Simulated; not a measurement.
## Na8Cl8 (charge +1): single-point calculation

System: Na8Cl8, charge +1, multiplicity 2.
Method: UKS PBE/STO-3G.

Some settings of this run were made unusual or wrong on purpose. The geometry comes from this level: PBE-D4/def2-SVP. Figures and captions count atoms from 1; the log counts them from 0 in places.

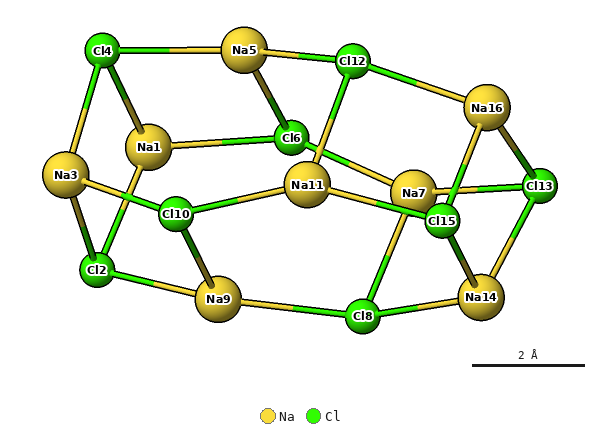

**Figure 1.** The structure (ball-and-stick view, seen at a tilt; atoms are numbered from 1 in the order of the input). Sticks mark near contacts. Bond lengths as drawn: Cl–Na 2.61 to 2.70 Å.

### Input
```yaml
crystal:
  periodic: [false, false, false]
  atoms:
    - {symbol: Na, position_ang: [-1.716383, 0.091384, 3.744782]}
    - {symbol: Cl, position_ang: [-0.125565, -1.982398, 3.892295]}
    - {symbol: Na, position_ang: [1.716812, -0.078081, 3.733256]}
    - {symbol: Cl, position_ang: [0.125442, 1.999143, 3.878329]}
    - {symbol: Na, position_ang: [-0.291304, 2.221100, 1.278741]}
    - {symbol: Cl, position_ang: [-2.328441, 0.453294, 1.224577]}
    - {symbol: Na, position_ang: [-2.218807, -0.285798, -1.291891]}
    - {symbol: Cl, position_ang: [-0.475127, -2.350285, -1.225921]}
    - {symbol: Na, position_ang: [0.271973, -2.217639, 1.288248]}
    - {symbol: Cl, position_ang: [2.338283, -0.477809, 1.226637]}
    - {symbol: Na, position_ang: [2.213025, 0.289668, -1.275906]}
    - {symbol: Cl, position_ang: [0.458815, 2.343293, -1.231923]}
    - {symbol: Cl, position_ang: [-1.979376, 0.122451, -3.887888]}
    - {symbol: Na, position_ang: [-0.075824, -1.722167, -3.732362]}
    - {symbol: Cl, position_ang: [1.996334, -0.125969, -3.873053]}
    - {symbol: Na, position_ang: [0.090133, 1.719833, -3.747920]}
basis:
  gaussian: {orbitals: STO-3G, final_grid: {core_spheres: 1, valence_spheres: 1, degree: 3}}
total_charge: 1
magnetization: {spin_polarized: true, initial_magnetization: 1}
hamiltonian: {xc: {name: PBE}}
scf: {omitted_lower_state_checks: [starts]}
output: {forces: true}
```

Machine: 6 threads of Intel Xeon, 63 GiB of memory available, shared host.

Command:
```bash
dft run in.yaml --threads 6 --pin off --events-out ev --progress --plain --max-ram 7833MiB
```

### What the program printed
```
Functional definition: PBE
  name "PBE"
  cite "Perdew, Burke & Ernzerhof, Phys. Rev. Lett. 77, 3865 (1996) doi:10.1103/PhysRevLett.77.3865"
  parent pbe
  parameter kappa = 0.804
  parameter beta = 0.06672455060314922
  exchange = pbe_x(kappa = kappa, mu = beta*pi^2/3)
  correlation = pbe_c(beta = beta)
these checks for a lower state are left out or cut short: starts
1454 factors; integrals over basis functions are off by at most 1.5e-4 eV
mean field evaluation 1: about -133927.0696 eV, gradient 4.0e1 eV
mean field evaluation 2: about -133928.5549 eV, gradient 3.6e1 eV
mean field evaluation 4: about -133933.6297 eV, gradient 1.1e1 eV
mean field evaluation 8: about -133932.9878 eV, gradient 1.0e1 eV
mean field evaluation 16: about -133823.0696 eV, gradient 1.2e0 eV
mean field -133823.15967195 eV, -4917.9104093485 hartree, gradient 6.7e-7 eV, S^2 0.750188; 0 other end points of the search recorded, 0 dependent functions left out
the calculation of the forces begins
reference -133823.15967473 eV, -4917.9104094510 hartree; 112, 111 occupied and 32, 33 virtual orbitals, 1454 factors
Total energy: -133823.15967473 eV, -4917.9104094510 hartree
Atom 0 at    -1.716383     0.091384     3.744782 Å, force     0.308719    -0.246282    -0.000572 eV/Å
Atom 1 at    -0.125565    -1.982398     3.892295 Å, force     0.004357     0.835454     1.317702 eV/Å
Atom 2 at     1.716812    -0.078081     3.733256 Å, force    -0.292487     0.237839    -0.040326 eV/Å
Atom 3 at     0.125442     1.999143     3.878329 Å, force    -0.012538    -0.850058     1.292674 eV/Å
Atom 4 at    -0.291304     2.221100     1.278741 Å, force    -0.271196     0.834817    -0.327470 eV/Å
Atom 5 at    -2.328441     0.453294     1.224577 Å, force     0.423489     0.184379     0.169373 eV/Å
Atom 6 at    -2.218807    -0.285798    -1.291891 Å, force    -0.762658    -0.271309     0.269820 eV/Å
Atom 7 at    -0.475127    -2.350285    -1.225921 Å, force    -0.192916     0.484515    -0.135715 eV/Å
Atom 8 at     0.271973    -2.217639     1.288248 Å, force     0.243923    -0.807749    -0.333235 eV/Å
Atom 9 at     2.338283    -0.477809     1.226637 Å, force    -0.400157    -0.171611     0.121808 eV/Å
Atom 10 at     2.213025     0.289668    -1.275906 Å, force     0.761510     0.233536     0.363627 eV/Å
Atom 11 at     0.458815     2.343293    -1.231923 Å, force     0.190676    -0.478188    -0.149086 eV/Å
Atom 12 at    -1.979376     0.122451    -3.887888 Å, force     0.841020     0.013586    -1.338704 eV/Å
Atom 13 at    -0.075824    -1.722167    -3.732362 Å, force     0.241530     0.265170     0.070283 eV/Å
Atom 14 at     1.996334    -0.125969    -3.873053 Å, force    -0.833525     0.017872    -1.321407 eV/Å
Atom 15 at     0.090133     1.719833    -3.747920 Å, force    -0.249747    -0.281970     0.041227 eV/Å
Dipole moment:    -0.016596     0.020542     0.001845 e Å
Checks for a lower state left out: starts
```

### What the run reported

- outcome: converged
- total energy: −133823.1597 eV
- ⟨S²⟩: 0.750
- SCF solution under orbital rotations: stable
- largest force (length of the vector): 1.581 eV/Å
- wall time: 2.1 s (CPU time 10 s)
- peak memory: 0.2 GiB

### What went wrong

The input was spoiled on purpose: grid. The program still converged, but the numbers can't be taken as results for the intended system.
